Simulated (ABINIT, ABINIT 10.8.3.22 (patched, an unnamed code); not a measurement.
# Converging GW for NaMgF3 (Pm-3m) in ABINIT

What does each rung of G0W0 on NaMgF3 (Pm-3m) cost, and what does it buy?

Main program and level: ABINIT 10.8.3.22 (patched build); LDA and many-body steps on it, plane waves.

## 1. The starting structure

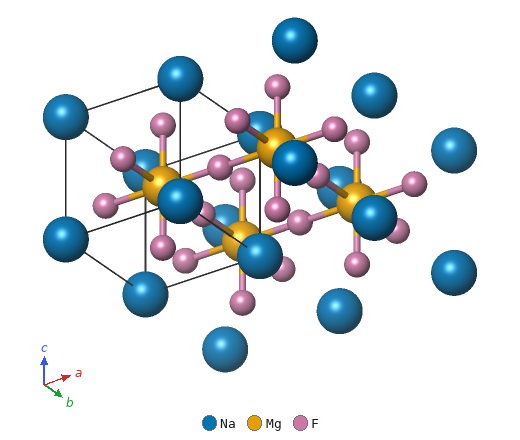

Start, viewed from a free direction; sodium blue, magnesium orange, fluorine pink. 2×2×1 cells are drawn. Some periodic images of atoms are drawn too.

Structure file:

```cif
data_structure
_symmetry_space_group_name_H-M 'P 1'
_symmetry_Int_Tables_number 1
_cell_length_a 3.9508
_cell_length_b 3.9508
_cell_length_c 3.9508
_cell_angle_alpha 90.000
_cell_angle_beta 90.000
_cell_angle_gamma 90.000
_cell_volume 61.67
loop_
_atom_site_label
_atom_site_type_symbol
_atom_site_fract_x
_atom_site_fract_y
_atom_site_fract_z
_atom_site_occupancy
Na1 Na 0.00000 0.00000 0.00000 1
Mg2 Mg 0.50000 0.50000 0.50000 1
F3 F 0.50000 0.50000 0.00000 1
F4 F 0.50000 0.00000 0.50000 1
F5 F 0.00000 0.50000 0.50000 1
```

The cell and positions are those that the Materials Project relaxed with its own functionals (PBE, PBE+U or r2SCAN), kept fixed.

## 2. Empty states on the mesh, 2×2×2 mesh, 132 bands

This step: ABINIT 10.8.3.22 (patched build); DFT, LDA, plane waves, norm-conserving pseudopotentials.

The sums over transitions need many empty states on a uniform mesh; this step solves for them.

File run.abi:

```
acell 3*1.0 Angstrom
rprim 
  3.950839000000 0.000000000000 0.000000000000
  0.000000000000 3.950839000000 0.000000000000
  0.000000000000 0.000000000000 3.950839000000
ntypat 3
znucl 11 12 9
natom 5
typat 1 2 3 3 3
xred 
  0.000000000000 0.000000000000 0.000000000000
  0.500000000000 0.500000000000 0.500000000000
  0.500000000000 0.500000000000 0.000000000000
  0.500000000000 0.000000000000 0.500000000000
  0.000000000000 0.500000000000 0.500000000000
pp_dirpath "pseudos"
pseudos "Na.upf, Mg.upf, F.upf"
ecut 38
ngkpt 2 2 2
nshiftk 1
shiftk 0 0 0
kptopt 1
chksymbreak 0
iscf -2
irdden 1
istwfk *1
nband 132
nbdbuf 12
tolwfr 1e-09
nstep 60
prtvol 0
indata_prefix "in"
outdata_prefix "out"
tmpdata_prefix "tmp"
```

Command:

```sh
$ abinit run.abi > log
```

Numbers of over 12 decimals in the logs are rounded to 6 here.

What it wrote:

```text
.Version 10.8.3.22 of ABINIT. v10.8.2 released Aug 2026.

 Symmetries : space group Pm -3 m (#221); Bravais cP (primitive cubic)
[... echo of the input left out ...]
== DATASET  1 ==================================================================
-   mpi_nproc: 1, omp_nthreads: -1 (-1 if OMP is not activated)

--- !DatasetInfo
iteration_state: {dtset: 1, }
dimensions: {natom: 5, nkpt: 4, mband: 132, nsppol: 1, nspinor: 1, nspden: 1, mpw: 4700, }
cutoff_energies: {ecut:  38.0, pawecutdg:  -1.0, }
[...]
2.71947    2.71947    2.86449    2.90233    2.90233    2.90233    2.95833    2.95833
   2.95833    2.99764    3.00789    3.00789    3.00789    3.01231    3.01231    3.01231
   3.02216    3.02216    3.03758    3.03758
 prteigrs : prtvol=0 or 1, do not print more k-points.

== END DATASET(S) ==============================================================
================================================================================

 -outvars: echo values of variables after computation  --------
            nband         132
             nkpt           4
          spgroup         221
 [... the other variables as echoed above ...]

 Calculation completed.
```

The job ended after 54 s (1 MPI rank of Arm Neoverse V2, shared host; peak memory 0.11 GiB).

This step gave:

- gap: 5.650 eV
- k of the valence top: 0.5, 0.5, 0.5
- k of the conduction bottom: 0, 0, 0
- least direct gap: 6.107 eV
- k points computed: 4
- lowest point of the top converged band, above the valence top: 76.8599 eV

On this mesh the gap is 5.650 eV.

The density comes from a self-consistent run that is not shown.

## 3. Screening, 2×2×2 mesh, 32 bands, screening to 62.6 eV

The RPA dielectric matrix is built and inverted for each q.

This step: RPA screening on LDA, plane waves, norm-conserving pseudopotentials.

Edit run.abi of step 2 so:

```diff
@@ -23,10 +23,11 @@
 chksymbreak 0
-iscf -2
-irdden 1
 istwfk *1
-nband 132
-nbdbuf 12
-tolwfr 1e-09
-nstep 60
-prtvol 0
+occopt 1
+irdwfk 1
+optdriver 3
+nband 32
+ecuteps 2.3
+inclvkb 2
+awtr 1
+symchi 1
 indata_prefix "in"
```

Command:

```sh
$ abinit run.abi > log
```

What it wrote:

```text
.Version 10.8.3.22 of ABINIT. v10.8.2 released Aug 2026.

 Symmetries : space group Pm -3 m (#221); Bravais cP (primitive cubic)
[... echo of the input left out ...]
== DATASET  1 ==================================================================
-   mpi_nproc: 1, omp_nthreads: -1 (-1 if OMP is not activated)

--- !DatasetInfo
iteration_state: {dtset: 1, }
dimensions: {natom: 5, nkpt: 4, mband: 32, nsppol: 1, nspinor: 1, nspden: 1, mpw: 4700, }
cutoff_energies: {ecut:  38.0, pawecutdg:  -1.0, }
electrons: {nelect:   4.00000000E+01, charge:   0.00000000E+00, occopt:   1.00000000E+00, tsmear:   1.00000000E-02, }

 SCREENING: Calculation of the susceptibility and dielectric matrices

 Based on a program developped by R.W. Godby, V. Olevano, G. Onida, and L. Reining.
 Incorporated in ABINIT by V. Olevano, G.-M. Rignanese, and M. Torrent.
.Using double precision arithmetic ; gwpc =  8

[... cell and pseudopotentials left out ...]
--------------------------------------------------------------------------------

 ==== K-mesh for the wavefunctions ====
 Number of points in the irreducible wedge :     4
[... list of points left out ...]
 Together with 48 symmetry operations and time-reversal symmetry
 yields     8 points in the full Brillouin Zone.

 ==== Q-mesh for the screening function ====
 Number of points in the irreducible wedge :     4
[... list of points left out ...]
 Together with 48 symmetry operations and time-reversal symmetry
 yields     8 points in the full Brillouin Zone.

 setmesh: FFT mesh size selected  =    25x   25x   25
          total number of points  =        15625

 vcoul_init : cutoff-mode = AUXILIARY_FUNCTION
 q-points for optical limit:   1
     1)      0.000010    0.000020    0.000030

- screening: taking advantage of time-reversal symmetry
- Maximum band index for partially occupied states nbvw = 20
- Remaining bands to be divided among processors   nbcw = 12
- Number of bands treated by each node ~12

 Number of electrons calculated from density =   40.0000; Expected =   40.0000
 average of density, n =  0.096116
 r_s =    1.3543
 omega_plasma =   29.9057 [eV]

 calculating chi0 at frequencies [eV] :
  1    0.000000E+00    0.000000E+00
  2    0.000000E+00    2.990565E+01

--------------------------------------------------------------------------------
  q-point number  1        q = ( 0.000000, 0.000000, 0.000000) [r.l.u.]
--------------------------------------------------------------------------------
[... chi0 elements left out ...]
 For q-point:  0.000010 0.000020 0.000030
  dielectric constant =   1.8275
  dielectric constant without local fields =   1.8582

  Average fulfillment of the sum rule on Im[epsilon] for q-point    1 :      8.98  [%]
[... wings left out ...]
  q-point number  2        q = ( 0.500000, 0.000000, 0.000000) [r.l.u.]
--------------------------------------------------------------------------------
[... chi0 elements left out ...]
  Average fulfillment of the sum rule on Im[epsilon] for q-point    2 :     13.78  [%]

 [... 2 further q-points ...]
```

Wall time 4.5 s (1 MPI rank); peak memory 0.2 GiB.

Numbers from this step:

```yaml
eps_infinity_with_local_fields_on_this_mesh_along_the_program_s_q_direction: 1.827
the_same_without_local_fields: 1.858
plasma_frequency: 29.91 eV
plane_waves_in_the_screening_matrix: 81
```

Local fields lower ε∞ by 2 %. On a Γ-centred mesh this coarse the value itself is usually too large, while a short band sum pulls it down.

## 4. 32 bands, 62.6 eV

The self-energy is evaluated for the states that the input lists, and the levels follow from it, in one-shot runs by the linearised quasiparticle equation.

This step: G0W0 on LDA, plane waves, norm-conserving pseudopotentials.

Edit run.abi of step 3 so:

```diff
@@ -26,8 +26,17 @@
 irdwfk 1
-optdriver 3
+optdriver 4
 nband 32
+gwcalctyp 0
+ecutsigx 38
+symsigma 1
+nkptgw 2
+kptgw 
+  0.5000000000 0.5000000000 0.5000000000
+  0.0000000000 0.0000000000 0.0000000000
+bdgw 
+  18 24
+  18 22
 ecuteps 2.3
-inclvkb 2
-awtr 1
-symchi 1
+irdscr 1
+ppmodel 1
 indata_prefix "in"
```

Command:

```sh
$ abinit run.abi > log
```

What it wrote:

```text
.Version 10.8.3.22 of ABINIT. v10.8.2 released Aug 2026.

 Symmetries : space group Pm -3 m (#221); Bravais cP (primitive cubic)
[... echo of the input left out ...]
== DATASET  1 ==================================================================
-   mpi_nproc: 1, omp_nthreads: -1 (-1 if OMP is not activated)

--- !DatasetInfo
iteration_state: {dtset: 1, }
dimensions: {natom: 5, nkpt: 4, mband: 32, nsppol: 1, nspinor: 1, nspden: 1, mpw: 4700, }
cutoff_energies: {ecut:  38.0, pawecutdg:  -1.0, }
electrons: {nelect:   4.00000000E+01, charge:   0.00000000E+00, occopt:   1.00000000E+00, tsmear:   1.00000000E-02, }

 SIGMA: Calculation of the GW corrections

 Based on a program developped by R.W. Godby, V. Olevano, G. Onida, and L. Reining.
 Incorporated in ABINIT by V. Olevano, G.-M. Rignanese, and M. Torrent.
.Using double precision arithmetic ; gwpc =  8

[... cell and pseudopotentials left out ...]
--------------------------------------------------------------------------------

 ==== K-mesh for the wavefunctions ====
 Number of points in the irreducible wedge :     4
[... list of points left out ...]
 Together with 48 symmetry operations and time-reversal symmetry
 yields     8 points in the full Brillouin Zone.

 ==== Q-mesh for screening function ====
 Number of points in the irreducible wedge :     4
[... list of points left out ...]
 Together with 48 symmetry operations and time-reversal symmetry
 yields     8 points in the full Brillouin Zone.

 vcoul_init : cutoff-mode = AUXILIARY_FUNCTION
 q-points for optical limit:   1
     1)      0.000010    0.000020    0.000030
 setmesh: FFT mesh size selected  =    45x   45x   45
          total number of points  =        91125

 Number of electrons calculated from density =   40.0000; Expected =   40.0000
 average of density, n =  0.096116
 r_s =    1.3543
 omega_plasma =   29.9057 [eV]

 === KS Band Gaps ===
  >>>> For spin  1
   Minimum direct gap =   6.1069 [eV], located at k-point      :   0.0000  0.0000  0.0000
   Fundamental gap    =   5.6505 [eV], Top of valence bands at :   0.5000  0.5000  0.5000
                                       Bottom of conduction at :   0.0000  0.0000  0.0000
 SIGMA fundamental parameters:
 PLASMON POLE MODEL  1
 number of plane-waves for SigmaX                 4697
 number of plane-waves for SigmaC and W             81
 number of plane-waves for wavefunctions          4697
 number of bands                                    32
 number of independent spin polarizations            1
 number of spinorial components                      1
 number of k-points in IBZ                           4
 number of q-points in IBZ                           4
 number of symmetry operations                      48
 number of k-points in BZ                            8
 number of q-points in BZ                            8
 number of frequencies for dSigma/dE                 9
 frequency step for dSigma/dE [eV]                0.25
 number of omega for Sigma on real axis              0
 max omega for Sigma on real axis  [eV]           0.00
 zcut for avoiding poles [eV]                     0.10

 EPSILON^-1 parameters (SCR file):
 dimension of the eps^-1 matrix on file             81
 dimension of the eps^-1 matrix used                81
 number of plane-waves for wavefunctions          4697
 number of bands                                    32
 number of q-points in IBZ                           4
 number of frequencies                               2
 number of real frequencies                          1
 number of imag frequencies                          1

 matrix elements of self-energy operator (all in [eV])

 Perturbative Calculation

--- !SelfEnergy_ee
iteration_state: {dtset: 1, }
kpoint     : [   0.500,    0.500,    0.500, ]
spin       : 1
KS_gap     :    9.965
QP_gap     :   15.626
Delta_QP_KS:    5.661
data: !SigmaeeData |
     Band     E0 <VxcDFT>   SigX SigC(E0)      Z dSigC/dE  Sig(E)    E-E0       E
       18  -1.120 -22.707 -30.255   4.458   0.814  -0.228 -25.222  -2.516  -3.636
       19  -1.120 -22.707 -30.255   4.458   0.814  -0.228 -25.222  -2.516  -3.636
       20  -1.120 -22.707 -30.255   4.458   0.814  -0.228 -25.222  -2.516  -3.636
       21   8.845  -8.476  -3.052  -1.956   0.907  -0.103  -5.331   3.145  11.990
       22  11.369 -10.675  -4.721  -1.931   0.900  -0.111  -7.054   3.621  14.990
       23  11.369 -10.675  -4.721  -1.931   0.900  -0.111  -7.054   3.621  14.990
[...]
--- !SelfEnergy_ee
iteration_state: {dtset: 1, }
kpoint     : [   0.000,    0.000,    0.000, ]
spin       : 1
KS_gap     :    6.107
QP_gap     :   11.424
Delta_QP_KS:    5.317
data: !SigmaeeData |
     Band     E0 <VxcDFT>   SigX SigC(E0)      Z dSigC/dE  Sig(E)    E-E0       E
[...]
20  -1.576 -22.397 -29.913   4.431   0.815  -0.227 -24.912  -2.515  -4.091
       21   4.530 -10.163  -5.208  -1.849   0.902  -0.108  -7.361   2.802   7.332
       22  11.776 -12.005  -5.502  -1.965   0.902  -0.108  -7.910   4.094  15.870

== END DATASET(S) ==============================================================
================================================================================

 -outvars: echo values of variables after computation  --------
           etotal      0.0000000000E+00
            nband          32
             nkpt           4
          spgroup         221
 [... the other variables as echoed above ...]

 Calculation completed.
```

It took 3.7 s on 1 MPI rank; peak memory 0.24 GiB.

Numbers from this step:

```yaml
g0w0_gap_on_the_points_computed: 10.97 eV
starting_gap_on_the_mesh: 5.650 eV
k_of_the_valence_top: 0.5, 0.5, 0.5
k_of_the_conduction_bottom: 0, 0, 0
z_at_the_valence_top: 0.814
z_at_the_conduction_bottom: 0.902
least_direct_g0w0_gap_on_the_computed_points: 11.42 eV
```

The gap on the mesh goes from 5.65 eV to 10.97 eV, a correction of +5.32 eV.

## 5. Screening, 2×2×2 mesh, 60 bands, screening to 114.3 eV

This step: RPA screening on LDA, plane waves, norm-conserving pseudopotentials.

Edit run.abi of step 4 so:

```diff
@@ -26,17 +26,8 @@
 irdwfk 1
-optdriver 4
-nband 32
-gwcalctyp 0
-ecutsigx 38
-symsigma 1
-nkptgw 2
-kptgw 
-  0.5000000000 0.5000000000 0.5000000000
-  0.0000000000 0.0000000000 0.0000000000
-bdgw 
-  18 24
-  18 22
-ecuteps 2.3
-irdscr 1
-ppmodel 1
+optdriver 3
+nband 60
+ecuteps 4.2
+inclvkb 2
+awtr 1
+symchi 1
 indata_prefix "in"
```

Command:

```sh
$ abinit run.abi > log
```

What it wrote:

```text
.Version 10.8.3.22 of ABINIT. v10.8.2 released Aug 2026.

 Symmetries : space group Pm -3 m (#221); Bravais cP (primitive cubic)
[... echo of the input left out ...]
== DATASET  1 ==================================================================
-   mpi_nproc: 1, omp_nthreads: -1 (-1 if OMP is not activated)

--- !DatasetInfo
iteration_state: {dtset: 1, }
dimensions: {natom: 5, nkpt: 4, mband: 60, nsppol: 1, nspinor: 1, nspden: 1, mpw: 4700, }
cutoff_energies: {ecut:  38.0, pawecutdg:  -1.0, }
electrons: {nelect:   4.00000000E+01, charge:   0.00000000E+00, occopt:   1.00000000E+00, tsmear:   1.00000000E-02, }

 SCREENING: Calculation of the susceptibility and dielectric matrices

 Based on a program developped by R.W. Godby, V. Olevano, G. Onida, and L. Reining.
 Incorporated in ABINIT by V. Olevano, G.-M. Rignanese, and M. Torrent.
.Using double precision arithmetic ; gwpc =  8

[... cell and pseudopotentials left out ...]
--------------------------------------------------------------------------------

 ==== K-mesh for the wavefunctions ====
 Number of points in the irreducible wedge :     4
[... list of points left out ...]
 Together with 48 symmetry operations and time-reversal symmetry
 yields     8 points in the full Brillouin Zone.

 ==== Q-mesh for the screening function ====
 Number of points in the irreducible wedge :     4
[... list of points left out ...]
 Together with 48 symmetry operations and time-reversal symmetry
 yields     8 points in the full Brillouin Zone.

 setmesh: FFT mesh size selected  =    27x   27x   27
          total number of points  =        19683

 vcoul_init : cutoff-mode = AUXILIARY_FUNCTION
 q-points for optical limit:   1
     1)      0.000010    0.000020    0.000030

- screening: taking advantage of time-reversal symmetry
- Maximum band index for partially occupied states nbvw = 20
- Remaining bands to be divided among processors   nbcw = 40
- Number of bands treated by each node ~40

 Number of electrons calculated from density =   40.0000; Expected =   40.0000
 average of density, n =  0.096116
 r_s =    1.3543
 omega_plasma =   29.9057 [eV]

 calculating chi0 at frequencies [eV] :
  1    0.000000E+00    0.000000E+00
  2    0.000000E+00    2.990565E+01

--------------------------------------------------------------------------------
  q-point number  1        q = ( 0.000000, 0.000000, 0.000000) [r.l.u.]
--------------------------------------------------------------------------------
[... chi0 elements left out ...]
 For q-point:  0.000010 0.000020 0.000030
  dielectric constant =   1.9437
  dielectric constant without local fields =   2.0265

  Average fulfillment of the sum rule on Im[epsilon] for q-point    1 :     26.26  [%]
[... wings left out ...]
  q-point number  2        q = ( 0.500000, 0.000000, 0.000000) [r.l.u.]
--------------------------------------------------------------------------------
[... chi0 elements left out ...]
  Average fulfillment of the sum rule on Im[epsilon] for q-point    2 :     33.29  [%]

 [... 2 further q-points ...]
```

Wall time 11 s (1 MPI rank); peak memory 0.21 GiB.

Numbers from this step:

```yaml
eps_infinity_with_local_fields_on_this_mesh_along_the_program_s_q_direction: 1.944
the_same_without_local_fields: 2.026
plasma_frequency: 29.91 eV
plane_waves_in_the_screening_matrix: 171
```

[end of part 1 of 2]

[Paths, hosts, dates, memory and timing lines, banners, echoed tables and standing remarks are left out of the program output.]

[Logs are printed without paths, hosts, clocks, repeated set-up lines and the standing remarks that a program may print on its own settings, such as how far it seeks lower states.]

[Runs of the session that timed out or met a known fault of the program may be left out.]

[Hosts, paths, dates, database ids (printed as entryN), source tags and the programs' standing remarks are cut or masked in the printed files.]

[G0W0 gaps are taken among the corrected bands and points alone; a level outside them can change the order at an edge.]

[Where the unnamed code stands beside ABINIT at settings called matched, ABINIT's density can come from a denser mesh and the files from another edition; pairs whose starting gaps differed by over 0.03 eV were left out, so agreement reads better than it is.]
